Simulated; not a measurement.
**Ti: single-point calculation (part 1 of 2)**

Ti (slab, 28 atoms in the cell), computed with DFT PBE, scalar-relativistic, plane waves, PAW, no spin polarisation.

The structure derives from an entry of the Crystallography Open Database. It belongs to a series of runs on one base structure; here: the film alone at its places in the stack. Figures and captions count atoms from 1; the log counts them from 0 in places.

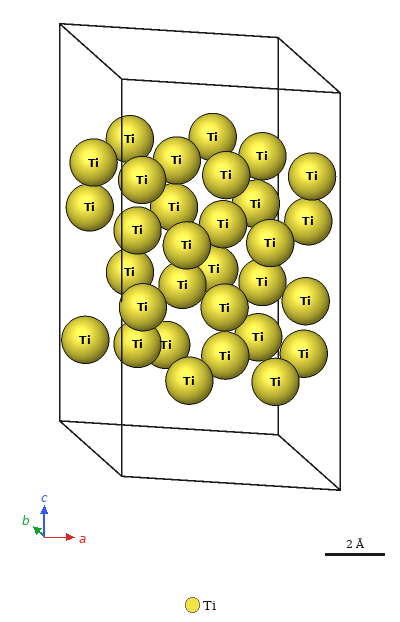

Figure 1. The structure (spheres-only view of the cell of the calculation, with the vacuum cut short, seen slightly off an axis).

### Input
```yaml
crystal:
  lattice:
    - [7.7354122101, 0.0, 0.0]
    - [-3.8677061051, 6.6990634827, 0.0]
    - [0.0, 0.0, 31.9020923748]
  atoms:
    - { symbol: Ti, position: [0.1666666667, 0.3333333333, 0.5528185698] }
    - { symbol: Ti, position: [0.6128793741, 0.4897539718, 0.5370182069] }
    - { symbol: Ti, position: [0.3328272644, 0.0837915063, 0.5298173256] }
    - { symbol: Ti, position: [0.750964242, 0.1671727356, 0.5298173256] }
    - { symbol: Ti, position: [0.0102460282, 0.6231254023, 0.5370182069] }
    - { symbol: Ti, position: [0.4162084937, 0.749035758, 0.5298173256] }
    - { symbol: Ti, position: [0.8768745977, 0.8871206259, 0.5370182069] }
    - { symbol: Ti, position: [0.4339334627, 0.5490032848, 0.6093709241] }
    - { symbol: Ti, position: [0.8333333333, 0.6666666667, 0.6114862008] }
    - { symbol: Ti, position: [0.5370459064, 0.2343167384, 0.6051279802] }
    - { symbol: Ti, position: [0.9509967152, 0.3849301779, 0.6093709241] }
    - { symbol: Ti, position: [0.2656832616, 0.802729168, 0.6051279802] }
    - { symbol: Ti, position: [0.697270832, 0.9629540936, 0.6051279802] }
    - { symbol: Ti, position: [0.1150698221, 0.0660665373, 0.6093709241] }
    - { symbol: Ti, position: [0.1666666667, 0.3333333333, 0.6792266236] }
    - { symbol: Ti, position: [0.5966506516, 0.4673220707, 0.6845794849] }
    - { symbol: Ti, position: [0.3094407023, 0.0426827767, 0.6827582909] }
    - { symbol: Ti, position: [0.7332420744, 0.1905592977, 0.6827582909] }
    - { symbol: Ti, position: [0.0326779293, 0.6293285809, 0.6845794849] }
    - { symbol: Ti, position: [0.4573172233, 0.7667579256, 0.6827582909] }
    - { symbol: Ti, position: [0.8706714191, 0.9033493484, 0.6845794849] }
    - { symbol: Ti, position: [0.4002305235, 0.5214647085, 0.7492015217] }
    - { symbol: Ti, position: [0.8333333333, 0.6666666667, 0.7517041578] }
    - { symbol: Ti, position: [0.5438568096, 0.232186735, 0.7529989283] }
    - { symbol: Ti, position: [0.9785352915, 0.3787658149, 0.7492015217] }
    - { symbol: Ti, position: [0.267813265, 0.8116700746, 0.7529989283] }
    - { symbol: Ti, position: [0.6883299254, 0.9561431904, 0.7529989283] }
    - { symbol: Ti, position: [0.1212341851, 0.0997694765, 0.7492015217] }
basis:
  ecutwfc: 420
kpoints:
  mp_grid: { grid: [6, 6, 1] }
hamiltonian:
  xc: pbe
scf:
  occupations: { method: gaussian, width: 0.1 }
output:
  forces: true
  stress: true
  eigenvalues: true
  write_density: true
  write_potential: true
  elf: true
  volumetric_format: npy
efield:
  axis: 3
  dipole_correction: true
  ramp_width: 0.04
```

Run on 8 threads of Intel Xeon (Sapphire Rapids), 64 GiB of memory available, shared host.

Launch command:
```bash
dft run input.yaml --threads 8 --pin off --max-ram 20480MiB --backend cpu --events-out ev --progress --plain --runs-dir out
```

### Output
```
Engine: dft, x86_64-unknown-linux-gnu
Pseudopotentials: kind: paw
Pseudopotential: Ti, paw, valence charge 12, recommended cutoff 420 eV (normal), Ti.paw
Functional definition: PBE
  parameter kappa = 0.804
  parameter beta = 0.06672455060314922
  exchange = pbe_x(kappa = kappa, mu = beta*pi^2/3)
  correlation = pbe_c(beta = beta)
Crystal: 28 atoms, lattice volume = 1653.167 Å³
Basis set: ecut = 420 eV, 32261 PW (Γ), exchange–correlation on 108×108×432 points (8 copies of the dense FFT grid, shifted against one another)
Bands: 202, of which v1, the nominal top of the filled ones, is band 168 counted from 1 (167 counted from 0)
Symmetry: 3 space group operations
Space group: P3 (ITA 143), of the structure as read, at distance tolerance 1.2e-4 Å
k-points: 8 of 36 (time reversal used)
Non-local potential: Ti, projectors of the file, l = 0: 3, l = 1: 2, l = 2: 3, l = 3: 1
PAW form: soft (Blöchl's): semilocal exchange-correlation on the pseudo side does not see the compensation charge
PAW one-centre angular grid: Ti, 590 points (default); XC on 64 Gauss nodes
Initial density: superposition of atomic densities (neutral atoms: chi_scale 0, normalization atom), corrected by the library's trained network
Initial wavefunctions: pseudopotential atomic-orbital guess
Functional: x = pbe(κ = 0.804, μ = 0.2195149727645171), c = pbe(β = 0.06672455060314922)
SCF iter   1: F=—  HF=-69977.094295 eV  |F-HF|=—  |Δ(HF+E_count)|=         —  Δρ=5.60e-3  dr2=3.50e0  ethr=1.77e-3  p=-0.057 e·Å  D=-6.27e-3 V/Å  ΔV_dip=0.20 eV  dr2_dipole=4.54e-1  V_vac-E_F(+/−)=4.13/3.93 eV  ⟨swp⟩=9.8  Hψ=8019  notcnv=0
efield: sawtooth ramp at fractional position 0.1214 (placed from the atoms, in the widest stretch of the axis that holds none; the zero of the levels goes with the place), width 0.0400; the density the first Hamiltonian is built on has a dipole p = -0.057 e·Å; the dipole correction subtracts the counter field D = -6.27e-3 V/Å, which shifts the + side's vacuum level by +0.20 eV against the − side's; the planar-averaged density in the ramp window peaks in size at 3.6e-7 e/Å³
preconditioner: auto → LDOS  [metal: Δε(μ)=0.004 eV  Ē_g=2.128 eV  σ=0.100 eV  W_gap=0.02  n_scr=266 (ndim 8)  ℏωp=9.7 eV  f_vac=0.644  D(μ)=48.94/eV (n_scr^D=328)  β→1.0]
SCF iter   2: F=—  HF=-69977.038334 eV  |F-HF|=—  |Δ(HF+E_count)|=   5.60e-2  Δρ=2.19e-3  dr2=2.42e-1  ethr=1.04e-3  p=-0.048 e·Å  D=-5.26e-3 V/Å  ΔV_dip=0.17 eV  dr2_dipole=3.49e-3  V_vac-E_F(+/−)=4.38/4.21 eV  ⟨swp⟩=2.0  Hψ=2005  notcnv=0  defer=66
SCF iter   3: F=—  HF=-69977.033139 eV  |F-HF|=—  |Δ(HF+E_count)|=   5.19e-3  Δρ=6.78e-4  dr2=1.82e-2  ethr=7.21e-5  p=-0.053 e·Å  D=-5.85e-3 V/Å  ΔV_dip=0.19 eV  dr2_dipole=1.72e-4  V_vac-E_F(+/−)=4.39/4.20 eV  ⟨swp⟩=2.2  Hψ=2163  notcnv=0  defer=66
SCF iter   4: F=—  HF=-69977.032576 eV  |F-HF|=—  |Δ(HF+E_count)|=   5.63e-4  Δρ=2.06e-4  dr2=1.89e-3  ethr=5.42e-6  p=-0.052 e·Å  D=-5.70e-3 V/Å  ΔV_dip=0.18 eV  dr2_dipole=7.83e-5  V_vac-E_F(+/−)=4.41/4.23 eV  ⟨swp⟩=3.2  Hψ=2139  notcnv=0  defer=66
SCF iter   5: F=—  HF=-69977.032704 eV  |F-HF|=—  |Δ(HF+E_count)|=   1.28e-4  Δρ=6.97e-5  dr2=1.49e-4  ethr=5.62e-7  p=-0.052 e·Å  D=-5.71e-3 V/Å  ΔV_dip=0.18 eV  dr2_dipole=2.76e-6  V_vac-E_F(+/−)=4.41/4.23 eV  ⟨swp⟩=3.4  Hψ=2186  notcnv=0  defer=66
SCF iter   6: F=—  HF=-69977.032724 eV  |F-HF|=—  |Δ(HF+E_count)|=   1.97e-5  Δρ=2.23e-5  dr2=2.51e-5  ethr=4.45e-8  p=-0.052 e·Å  D=-5.71e-3 V/Å  ΔV_dip=0.18 eV  dr2_dipole=1.70e-7  V_vac-E_F(+/−)=4.42/4.24 eV  ⟨swp⟩=2.9  Hψ=2147  notcnv=0  defer=66
SCF iter   7: F=—  HF=-69977.032784 eV  |F-HF|=—  |Δ(HF+E_count)|=   5.96e-5  Δρ=1.53e-5  dr2=1.04e-5  ethr=7.48e-9  p=-0.052 e·Å  D=-5.72e-3 V/Å  ΔV_dip=0.18 eV  dr2_dipole=1.63e-8  V_vac-E_F(+/−)=4.42/4.24 eV  ⟨swp⟩=2.6  Hψ=2138  notcnv=0  defer=33
SCF iter   8: F=—  HF=-69977.032784 eV  |F-HF|=—  |Δ(HF+E_count)|=   6.11e-7  Δρ=3.66e-6  dr2=7.05e-7  ethr=3.08e-9  p=-0.052 e·Å  D=-5.72e-3 V/Å  ΔV_dip=0.18 eV  dr2_dipole=2.62e-8  V_vac-E_F(+/−)=4.42/4.24 eV  ⟨swp⟩=2.0  Hψ=1961  notcnv=0  defer=33
SCF iter   9: F=—  HF=-69977.032785 eV  |F-HF|=—  |Δ(HF+E_count)|=   4.00e-7  Δρ=1.82e-6  dr2=1.02e-7  ethr=2.98e-11  p=-0.052 e·Å  D=-5.72e-3 V/Å  ΔV_dip=0.18 eV  dr2_dipole=9.45e-10  V_vac-E_F(+/−)=4.42/4.24 eV  ⟨swp⟩=37.9  Hψ=15616  notcnv=0
SCF iter  10: F=-69977.032785 eV  HF=-69977.032785 eV  |F-HF|=2.43e-8  |Δ(HF+E_count)|=   7.42e-8  Δρ=6.32e-7  dr2=1.22e-8  ethr=2.98e-11  p=-0.052 e·Å  D=-5.72e-3 V/Å  ΔV_dip=0.18 eV  dr2_dipole=1.95e-10  V_vac-E_F(+/−)=4.42/4.24 eV  ⟨swp⟩=12.1  Hψ=10359  notcnv=0
SCF 1 converged in 10 iterations: F = -69977.032785 eV  dr2 = 1.22e-8
  greatest PAW one-centre occupation: 0.999 electrons in one spin orbital (limit 2), on the Ti atom at site 19 (counted from 0), in its partial waves of l = 0
```

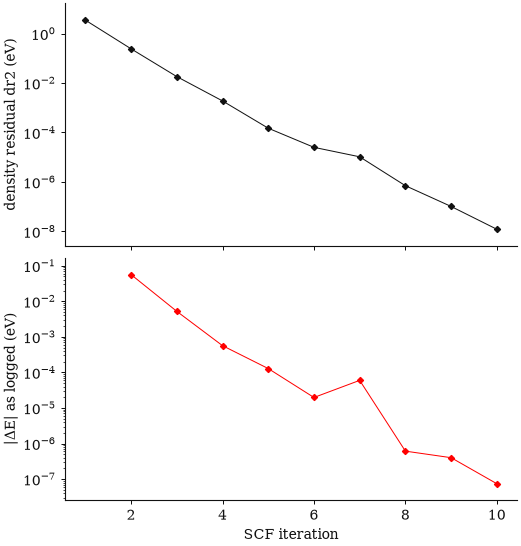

Figure 2. Convergence of the self-consistent field: density residual dr2 and size of the energy change against the SCF iteration. The residual falls at every step.

```
SCF converged after 10 iterations
Free energy (F): -69977.032785 eV
Harris-Foulkes:  -69977.032785 eV  (|F-HF|=2.43e-8)
Internal energy: -69976.782808 eV  (E = F + TS)
E sigma→0 (E₀):  -69976.907796 eV
Entropy (-TS):   -0.249977 eV (-8.928 meV/atom)
Fermi energy:    0.961950 eV
Dipole field:    D = -0.005716 V/Å  (p = -0.052225 e·Å, saw-weighted, corrected)
Work function:   Φ+ = 4.4230 eV   Φ− = 4.2406 eV
Levels:          The Fermi level and band energies are counted from a zero that moves with the ramp; work functions are not
--- Per-component energies (eV) ---
  E_band       = -8552.465695
  E_kinetic    = 7619.202363
  E_local      = -562550.143314  (includes V_loc(G=0)·N_el)
  E_nonlocal   = 242.924582
  E_hartree    = 277163.338033
  E_xc         = -2714.795655
  E_vxc        = -3394.850971  (∫ρ·V_xc dr)
  E_paw        = -29339.422162  (= ΣΔE_a)
  E_vpaw       = -4796.482933  (= ΣTr[D̂ρ^β])
  E_aug_tail   = 0.003394  (compensation charges beyond the density's cutoff)
  E_efield     = 0.000149  (sawtooth field / dipole correction)
  E_vefield    = 0.193807  (∫n·V_field dr)
  E_ewald      = 239602.109802
  E_smearing   = -0.249977  (= −TS)
  E_closure    = -0.000000  (closes the sum)
  Σ components = -69977.032785   (vs F -69977.032785, Δ=0.00e0)
--- Forces (eV/Å), atoms counted from 1 ---
  atom   1  Ti     0.00000000    -0.00000000    -1.11845270
  atom   2  Ti    -0.10416124    -0.33996233     0.44244689
  atom   3  Ti     0.03998683    -0.66469398     0.51826267
  atom   4  Ti    -0.59563529     0.29771738     0.51826267
  atom   5  Ti     0.34649663     0.07977488     0.44244689
  atom   6  Ti     0.55564846     0.36697660     0.51826267
  atom   7  Ti    -0.24233539     0.26018745     0.44244689
  atom   8  Ti    -0.01299751    -0.00898375    -0.29232759
  atom   9  Ti     0.00000000    -0.00000000    -0.20877984
  atom  10  Ti    -0.00417015    -0.01259135    -0.28627768
  atom  11  Ti     0.01427891    -0.00676430    -0.29232759
  atom  12  Ti     0.01298951     0.00268422    -0.28627768
  atom  13  Ti    -0.00881935     0.00990713    -0.28627768
  atom  14  Ti    -0.00128140     0.01574805    -0.29232759
  atom  15  Ti    -0.00000000     0.00000000     0.08404954
  atom  16  Ti     0.03619748    -0.02717638     0.03177013
  atom  17  Ti    -0.00257874     0.01035441     0.02233757
  atom  18  Ti     0.01025655    -0.00294395     0.02233757
  atom  19  Ti     0.00543669     0.04493613     0.03177013
  atom  20  Ti    -0.00767781    -0.00741046     0.02233757
  atom  21  Ti    -0.04163417    -0.01775975     0.03177013
  atom  22  Ti    -0.01374713    -0.00135862    -0.01004052
  atom  23  Ti     0.00000000    -0.00000000    -0.01972343
  atom  24  Ti    -0.01736009     0.00479087    -0.00521110
  atom  25  Ti     0.00805017    -0.01122605    -0.01004052
  atom  26  Ti     0.00453103    -0.01742971    -0.00521110
  atom  27  Ti     0.01282906     0.01263884    -0.00521110
  atom  28  Ti     0.00569697     0.01258467    -0.01004052
  max |Σ_I F_I| component: 2.54e-5 eV/Å
--- Stress (GPa, compression-positive) ---
       -0.381040       0.000000       0.000000
       -0.000000      -0.381040      -0.000000
        0.000000      -0.000000      -0.446822
  P = ⅓ Tr σ = -0.4030 GPa (-4.030 kbar)
--- Band table (eV; the first three rows and the last of 8) ---
  k-point 0: bands = ["-56.0345", "-56.0074", "-56.0074", "-55.8750", "-55.8284", "-55.8008", "-55.8008", "-55.7860", "-55.7796", "-55.7515", "-55.7515", "-55.7177", "-55.7177", "-55.6934", "-55.6679", "-55.6242", "-55.6242", "-55.6152", "-55.5839", "-55.5839", "-55.5740", "-55.5560", "-55.5485", "-55.5485", "-55.5194", "-55.5194", "-55.4780", "-55.4384", "-32.4549", "-32.4042", "-32.4042", "-32.3735", "-32.3522", "-32.3410", "-32.3410", "-32.3306", "-32.3136", "-32.3038", "-32.2952", "-32.2952",
      "-32.2784", "-32.2784", "-32.2586", "-32.2447", "-32.2447", "-32.2372", "-32.2351", "-32.2351", "-32.2263", "-32.2263", "-32.2232", "-32.1633", "-32.1633", "-32.1470", "-32.1247", "-32.0985", "-32.0985", "-32.0730", "-32.0730", "-32.0678", "-32.0445", "-32.0445", "-32.0306", "-32.0180", "-32.0180", "-32.0118", "-31.9825", "-31.9825", "-31.9666", "-31.9597", "-31.9597", "-31.9489", "-31.9369", "-31.9369", "-31.9050", "-31.8969", "-31.8874", "-31.8874", "-31.8842", "-31.8455",
      "-31.8455", "-31.8443", "-31.8252", "-31.8252", "-31.8215", "-31.8215", "-31.8133", "-31.7757", "-31.7757", "-31.7618", "-31.7533", "-31.7533", "-31.7513", "-31.7418", "-31.7418", "-31.7363", "-31.7363", "-31.7266", "-31.7215", "-31.7215", "-31.6961", "-31.6693", "-31.6618", "-31.6618", "-31.6404", "-31.6127", "-31.6127", "-31.5761", "-31.5761", "-31.5611", "-31.5279", "-31.5279", "-4.7711", "-3.8097", "-2.6064", "-1.8288", "-1.7960", "-1.7960", "-1.7938", "-1.7643",
      "-1.7643", "-1.7542", "-1.3738", "-1.3738", "-1.3538", "-1.3104", "-1.3104", "-1.2959", "-0.9399", "-0.8931", "-0.8931", "-0.8540", "-0.7994", "-0.7994", "-0.4591", "-0.4591", "-0.4298", "-0.4298", "-0.3759", "-0.3293", "-0.2211", "-0.1757", "-0.1757", "-0.1291", "-0.0428", "-0.0428", "0.0430", "0.0768", "0.0768", "0.0941", "0.1251", "0.1251", "0.1987", "0.2332", "0.3172", "0.3172", "0.3602", "0.3602", "0.6415", "0.6415",
      "0.6767", "0.7259", "0.7402", "0.7402", "0.7640", "0.8099", "0.8113", "0.8113", "0.8900", "0.8900", "0.9424", "1.1147", "1.1410", "1.1854", "1.1854", "1.2322", "1.2748", "1.2748", "1.3568", "1.3568", "1.3844", "1.4661", "1.4744", "1.4744", "1.6053", "1.6053", "1.6233", "1.6812", "1.6812", "1.6820", "1.7436", "1.7799", "1.7799", "1.8091", "1.8091", "1.8585", "1.8585", "1.8749", "1.9428", "1.9428",
      "1.9897", "2.0307"]
```

The PBE single point behind this (28 atoms in its input) took 58 s (wall time) on 8 threads of Intel Xeon Platinum 8488C (Sapphire Rapids). The machine was shared, so the time is rough. The program was a development build.
